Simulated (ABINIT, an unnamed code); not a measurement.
**A GW run on AlBiO3 (R3c) in ABINIT, with inputs changed**

Aim: change inputs of a GW run on AlBiO3 (R3c) and see what moves.

Main program and level: ABINIT 10.8.3; LDA and many-body steps on it, plane waves.

## 1. Starting point

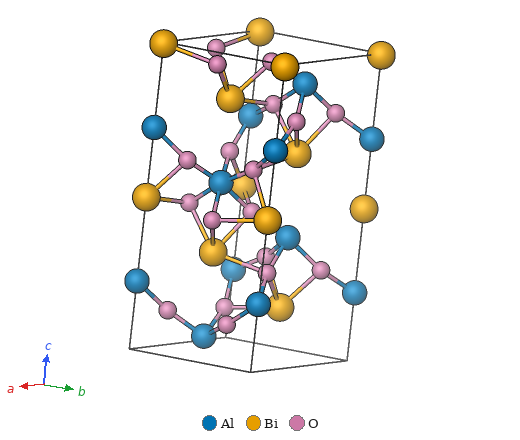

The cell as given, from a free direction (aluminium blue, bismuth orange, oxygen pink). This picture shows the conventional cell, with its axes. Bonds to atoms that aren't drawn are left out. Some periodic images of atoms are drawn too.

The cell and positions are those that the Materials Project relaxed with its own functionals (PBE, PBE+U or r2SCAN), kept fixed. Spin-orbit coupling is left out unless a step names it.

## 2. Screening, 2×2×2 mesh, 119 bands, screening to 114.3 eV

This step: ABINIT 10.8.3; RPA screening on LDA, plane waves, norm-conserving pseudopotentials.

The RPA dielectric matrix is built and inverted for each q.

run.abi

```
acell 3*1.0 Angstrom
rprim 
  2.707567034593 1.563214556293 4.476274562592
  -2.707567034593 1.563214556293 4.476274562592
  0.000000000000 -3.126429112520 4.476274562616
ntypat 3
znucl 13 83 8
natom 10
typat 1 1 2 2 3 3 3 3 3 3
xred 
  0.278610000000 0.278610000000 0.278610000000
  0.778610000000 0.778610000000 0.778610000000
  0.005585000000 0.005585000000 0.005585000000
  0.505585000000 0.505585000000 0.505585000000
  0.549875000000 0.084381000000 0.985051000000
  0.049875000000 0.485051000000 0.584381000000
  0.985051000000 0.549875000000 0.084381000000
  0.485051000000 0.584381000000 0.049875000000
  0.584381000000 0.049875000000 0.485051000000
  0.084381000000 0.985051000000 0.549875000000
pp_dirpath "pseudos"
pseudos "Al.upf, Bi.upf, O.upf"
ecut 42
ngkpt 2 2 2
nshiftk 1
shiftk 0 0 0
kptopt 1
chksymbreak 0
istwfk *1
occopt 1
irdwfk 1
optdriver 3
nband 119
ecuteps 4.2
inclvkb 2
awtr 1
symchi 1
indata_prefix "in"
outdata_prefix "out"
tmpdata_prefix "tmp"
```

On the command line:

```sh
$ OMP_NUM_THREADS=1 mpirun -n 4 abinit run.abi > log
```

The log of the run:

```text
.Version 10.8.3 of ABINIT. v10.8.2 released Aug 2026.

 Symmetries : space group R3 c (#161); Bravais hR (rhombohedral)
[... echo of the input left out ...]
== DATASET  1 ==================================================================
-   mpi_nproc: 4, omp_nthreads: 1 (-1 if OMP is not activated)

--- !DatasetInfo
iteration_state: {dtset: 1, }
dimensions: {natom: 10, nkpt: 4, mband: 119, nsppol: 1, nspinor: 1, nspden: 1, mpw: 9984, }
cutoff_energies: {ecut:  42.0, pawecutdg:  -1.0, }
electrons: {nelect:   8.80000000E+01, charge:   0.00000000E+00, occopt:   1.00000000E+00, tsmear:   1.00000000E-02, }

 SCREENING: Calculation of the susceptibility and dielectric matrices

 Based on a program developped by R.W. Godby, V. Olevano, G. Onida, and L. Reining.
 Incorporated in ABINIT by V. Olevano, G.-M. Rignanese, and M. Torrent.
.Using double precision arithmetic ; gwpc =  8

[... cell and pseudopotentials left out ...]
--------------------------------------------------------------------------------

 ==== K-mesh for the wavefunctions ====
 Number of points in the irreducible wedge :     4
[... list of points left out ...]
 Together with  6 symmetry operations and time-reversal symmetry
 yields     8 points in the full Brillouin Zone.

 ==== Q-mesh for the screening function ====
 Number of points in the irreducible wedge :     4
[... list of points left out ...]
 Together with  6 symmetry operations and time-reversal symmetry
 yields     8 points in the full Brillouin Zone.

 setmesh: FFT mesh size selected  =    40x   40x   40
          total number of points  =        64000

 vcoul_init : cutoff-mode = AUXILIARY_FUNCTION
 q-points for optical limit:   1
     1)      0.000010    0.000020    0.000030

- screening: taking advantage of time-reversal symmetry
- Maximum band index for partially occupied states nbvw = 44
- Remaining bands to be divided among processors   nbcw = 75
- Number of bands treated by each node ~18

 Number of electrons calculated from density =   88.0000; Expected =   88.0000
 average of density, n =  0.114715
 r_s =    1.2767
 omega_plasma =   32.6712 [eV]

 calculating chi0 at frequencies [eV] :
  1    0.000000E+00    0.000000E+00
  2    0.000000E+00    3.267125E+01

--------------------------------------------------------------------------------
  q-point number  1        q = ( 0.000000, 0.000000, 0.000000) [r.l.u.]
--------------------------------------------------------------------------------
[... chi0 elements left out ...]
 For q-point:  0.000010 0.000020 0.000030
  dielectric constant =   7.6080
  dielectric constant without local fields =   8.4436

  Average fulfillment of the sum rule on Im[epsilon] for q-point    1 :     40.56  [%]
[... wings left out ...]
  q-point number  2        q = ( 0.500000, 0.000000, 0.000000) [r.l.u.]
--------------------------------------------------------------------------------
[... chi0 elements left out ...]
  Average fulfillment of the sum rule on Im[epsilon] for q-point    2 :     48.55  [%]

 [... 2 further q-points ...]
```

Wall time 61 s (4 MPI ranks of Arm Neoverse V1, shared host); peak memory 1.8 GiB.

This step gave:

- ε∞ with local fields, on this mesh, along the program's q direction: 7.608
- the same without local fields: 8.444
- plasma frequency: 32.67 eV
- plane waves in the screening matrix: 331

Local fields lower ε∞ by 10 %. On a Γ-centred mesh this coarse the value itself is usually too large, while a short band sum pulls it down.

## 3. Base

The self-energy is evaluated for the states that the input lists, and the levels follow from it, in one-shot runs by the linearised quasiparticle equation.

This step: G0W0 on LDA, plane waves, norm-conserving pseudopotentials.

Edit run.abi of step 2 so:

```diff
@@ -31,8 +31,17 @@
 irdwfk 1
-optdriver 3
+optdriver 4
 nband 119
+gwcalctyp 0
+ecutsigx 42
+symsigma 1
+nkptgw 2
+kptgw 
+  0.5000000000 0.5000000000 0.0000000000
+  0.0000000000 0.0000000000 0.0000000000
+bdgw 
+  43 46
+  42 46
 ecuteps 4.2
-inclvkb 2
-awtr 1
-symchi 1
+irdscr 1
+ppmodel 1
 indata_prefix "in"
```

The log of the run:

```text
.Version 10.8.3 of ABINIT. v10.8.2 released Aug 2026.

 Symmetries : space group R3 c (#161); Bravais hR (rhombohedral)
[... echo of the input left out ...]
== DATASET  1 ==================================================================
-   mpi_nproc: 4, omp_nthreads: 1 (-1 if OMP is not activated)

--- !DatasetInfo
iteration_state: {dtset: 1, }
dimensions: {natom: 10, nkpt: 4, mband: 119, nsppol: 1, nspinor: 1, nspden: 1, mpw: 9984, }
cutoff_energies: {ecut:  42.0, pawecutdg:  -1.0, }
electrons: {nelect:   8.80000000E+01, charge:   0.00000000E+00, occopt:   1.00000000E+00, tsmear:   1.00000000E-02, }

 SIGMA: Calculation of the GW corrections

 Based on a program developped by R.W. Godby, V. Olevano, G. Onida, and L. Reining.
 Incorporated in ABINIT by V. Olevano, G.-M. Rignanese, and M. Torrent.
.Using double precision arithmetic ; gwpc =  8

[... cell and pseudopotentials left out ...]
--------------------------------------------------------------------------------

 ==== K-mesh for the wavefunctions ====
 Number of points in the irreducible wedge :     4
[... list of points left out ...]
 Together with  6 symmetry operations and time-reversal symmetry
 yields     8 points in the full Brillouin Zone.

 ==== Q-mesh for screening function ====
 Number of points in the irreducible wedge :     4
[... list of points left out ...]
 Together with  6 symmetry operations and time-reversal symmetry
 yields     8 points in the full Brillouin Zone.

 vcoul_init : cutoff-mode = AUXILIARY_FUNCTION
 q-points for optical limit:   1
     1)      0.000010    0.000020    0.000030
 setmesh: FFT mesh size selected  =    64x   64x   64
          total number of points  =       262144

 Number of electrons calculated from density =   88.0000; Expected =   88.0000
 average of density, n =  0.114715
 r_s =    1.2767
 omega_plasma =   32.6712 [eV]

 === KS Band Gaps ===
  >>>> For spin  1
   Minimum direct gap =   2.9794 [eV], located at k-point      :   0.5000  0.5000  0.0000
   Fundamental gap    =   2.9794 [eV], Top of valence bands at :   0.5000  0.5000  0.0000
                                       Bottom of conduction at :   0.5000  0.5000  0.0000
 SIGMA fundamental parameters:
 PLASMON POLE MODEL  1
 number of plane-waves for SigmaX                 9913
 number of plane-waves for SigmaC and W            331
 number of plane-waves for wavefunctions          9913
 number of bands                                   119
 number of independent spin polarizations            1
 number of spinorial components                      1
 number of k-points in IBZ                           4
 number of q-points in IBZ                           4
 number of symmetry operations                       6
 number of k-points in BZ                            8
 number of q-points in BZ                            8
 number of frequencies for dSigma/dE                 9
 frequency step for dSigma/dE [eV]                0.25
 number of omega for Sigma on real axis              0
 max omega for Sigma on real axis  [eV]           0.00
 zcut for avoiding poles [eV]                     0.10

 EPSILON^-1 parameters (SCR file):
 dimension of the eps^-1 matrix on file            331
 dimension of the eps^-1 matrix used               331
 number of plane-waves for wavefunctions          9913
 number of bands                                   119
 number of q-points in IBZ                           4
 number of frequencies                               2
 number of real frequencies                          1
 number of imag frequencies                          1

 matrix elements of self-energy operator (all in [eV])

 Perturbative Calculation

--- !SelfEnergy_ee
iteration_state: {dtset: 1, }
kpoint     : [   0.500,    0.500,    0.000, ]
spin       : 1
KS_gap     :    2.979
QP_gap     :    3.944
Delta_QP_KS:    0.964
data: !SigmaeeData |
     Band     E0 <VxcDFT>   SigX SigC(E0)      Z dSigC/dE  Sig(E)    E-E0       E
       43   7.073 -19.255 -23.644   4.850   0.786  -0.272 -18.893   0.362   7.436
       44   7.675 -19.286 -22.774   4.109   0.796  -0.256 -18.792   0.494   8.169
       45  10.654 -14.413 -10.190  -2.480   0.837  -0.195 -12.954   1.459  12.113
       46  12.364 -13.689  -8.621  -3.051   0.842  -0.188 -11.990   1.698  14.062

--- !SelfEnergy_ee
iteration_state: {dtset: 1, }
kpoint     : [   0.000,    0.000,    0.000, ]
spin       : 1
KS_gap     :    6.254
QP_gap     :    7.795
Delta_QP_KS:    1.541
data: !SigmaeeData |
     Band     E0 <VxcDFT>   SigX SigC(E0)      Z dSigC/dE  Sig(E)    E-E0       E
       42   7.407 -19.937 -24.560   5.105   0.783  -0.278 -19.560   0.377   7.784
       43   7.407 -19.937 -24.560   5.105   0.783  -0.278 -19.560   0.377   7.784
       44   7.558 -19.529 -23.909   4.870   0.785  -0.274 -19.145   0.385   7.943
       45  13.812 -15.512 -10.176  -3.016   0.830  -0.205 -13.586   1.926  15.738
       46  13.812 -15.512 -10.176  -3.016   0.830  -0.205 -13.586   1.926  15.738

== END DATASET(S) ==============================================================
================================================================================

 -outvars: echo values of variables after computation  --------
           etotal      0.0000000000E+00
            nband         119
             nkpt           4
          spgroup         161
 [... the other variables as echoed above ...]

 Calculation completed.
```

The job ended after 13 s (4 MPI ranks; peak memory 1.4 GiB; 51 s of CPU time).

This step gave:

```
G0W0 gap on the points computed              : 3.944 eV
starting gap on the mesh                     : 2.979 eV
k of the valence top                         : 0.5, 0.5, 0
k of the conduction bottom                   : 0.5, 0.5, 0
Z at the valence top                         : 0.796
Z at the conduction bottom                   : 0.837
least direct G0W0 gap on the computed points : 3.944 eV
```

The gap on the mesh goes from 2.98 eV to 3.94 eV, a correction of +0.96 eV.

## 4. Fewer bands in the self-energy

Edit run.abi of step 3 so:

```diff
@@ -32,3 +32,3 @@
 optdriver 4
-nband 119
+nband 50
 gwcalctyp 0
```

The log of the run:

```text
.Version 10.8.3 of ABINIT. v10.8.2 released Aug 2026.

 Symmetries : space group R3 c (#161); Bravais hR (rhombohedral)
[... echo of the input left out ...]
== DATASET  1 ==================================================================
-   mpi_nproc: 4, omp_nthreads: 1 (-1 if OMP is not activated)

--- !DatasetInfo
iteration_state: {dtset: 1, }
dimensions: {natom: 10, nkpt: 4, mband: 50, nsppol: 1, nspinor: 1, nspden: 1, mpw: 9984, }
cutoff_energies: {ecut:  42.0, pawecutdg:  -1.0, }
electrons: {nelect:   8.80000000E+01, charge:   0.00000000E+00, occopt:   1.00000000E+00, tsmear:   1.00000000E-02, }

 SIGMA: Calculation of the GW corrections

 Based on a program developped by R.W. Godby, V. Olevano, G. Onida, and L. Reining.
 Incorporated in ABINIT by V. Olevano, G.-M. Rignanese, and M. Torrent.
.Using double precision arithmetic ; gwpc =  8

[... cell and pseudopotentials left out ...]
--------------------------------------------------------------------------------

 ==== K-mesh for the wavefunctions ====
 Number of points in the irreducible wedge :     4
[... list of points left out ...]
 Together with  6 symmetry operations and time-reversal symmetry
 yields     8 points in the full Brillouin Zone.

 ==== Q-mesh for screening function ====
 Number of points in the irreducible wedge :     4
[... list of points left out ...]
 Together with  6 symmetry operations and time-reversal symmetry
 yields     8 points in the full Brillouin Zone.

 vcoul_init : cutoff-mode = AUXILIARY_FUNCTION
 q-points for optical limit:   1
     1)      0.000010    0.000020    0.000030
 setmesh: FFT mesh size selected  =    64x   64x   64
          total number of points  =       262144

 Number of electrons calculated from density =   88.0000; Expected =   88.0000
[...]
number of omega for Sigma on real axis              0
 max omega for Sigma on real axis  [eV]           0.00
 zcut for avoiding poles [eV]                     0.10

 EPSILON^-1 parameters (SCR file):
 dimension of the eps^-1 matrix on file            331
 dimension of the eps^-1 matrix used               331
 number of plane-waves for wavefunctions          9913
 number of bands                                   119
 number of q-points in IBZ                           4
 number of frequencies                               2
 number of real frequencies                          1
 number of imag frequencies                          1

 matrix elements of self-energy operator (all in [eV])

 Perturbative Calculation

--- !SelfEnergy_ee
iteration_state: {dtset: 1, }
kpoint     : [   0.500,    0.500,    0.000, ]
spin       : 1
KS_gap     :    2.979
QP_gap     :    4.331
Delta_QP_KS:    1.352
data: !SigmaeeData |
     Band     E0 <VxcDFT>   SigX SigC(E0)      Z dSigC/dE  Sig(E)    E-E0       E
       43   7.073 -19.255 -23.644   5.788   0.798  -0.252 -18.138   1.117   8.190
       44   7.675 -19.286 -22.774   5.103   0.810  -0.235 -17.979   1.307   8.982
       45  10.654 -14.413 -10.190  -1.131   0.860  -0.163 -11.754   2.659  13.313
[...]
--- !SelfEnergy_ee
iteration_state: {dtset: 1, }
kpoint     : [   0.000,    0.000,    0.000, ]
spin       : 1
KS_gap     :    6.254
QP_gap     :    8.330
Delta_QP_KS:    2.076
data: !SigmaeeData |
     Band     E0 <VxcDFT>   SigX SigC(E0)      Z dSigC/dE  Sig(E)    E-E0       E
[...]
45  13.812 -15.512 -10.176  -1.561   0.856  -0.168 -12.280   3.232  17.044
       46  13.812 -15.512 -10.176  -1.561   0.856  -0.168 -12.280   3.232  17.044

== END DATASET(S) ==============================================================
================================================================================

 -outvars: echo values of variables after computation  --------
           etotal      0.0000000000E+00
            nband          50
             nkpt           4
          spgroup         161
 [... the other variables as echoed above ...]

 Calculation completed.
```

It took 8.7 s on 4 MPI ranks; peak memory 1.2 GiB; 34 s of CPU time.

This step gave:

- G0W0 gap on the points computed: 4.331 eV
- starting gap on the mesh: 2.979 eV
- k of the valence top: 0.5, 0.5, 0
- k of the conduction bottom: 0.5, 0.5, 0
- Z at the valence top: 0.81
- Z at the conduction bottom: 0.86
- least direct G0W0 gap on the computed points: 4.331 eV

(Part 1 of 2 ends here.)

[Paths, hosts, dates, memory and timing lines, banners, echoed tables and standing remarks are left out of the program output.]

[Logs are printed without paths, hosts, clocks, repeated set-up lines and the standing remarks that a program may print on its own settings, such as how far it seeks lower states.]

[Runs of the session that timed out or met a known fault of the program may be left out.]

[Hosts, paths, dates, database ids (printed as entryN), source tags and the programs' standing remarks are cut or masked in the printed files.]

[G0W0 gaps are taken among the corrected bands and points alone; a level outside them can change the order at an edge.]

[Where the unnamed code stands beside ABINIT at settings called matched, ABINIT's density can come from a denser mesh and the files from another edition; pairs whose starting gaps differed by over 0.03 eV were left out, so agreement reads better than it is.]
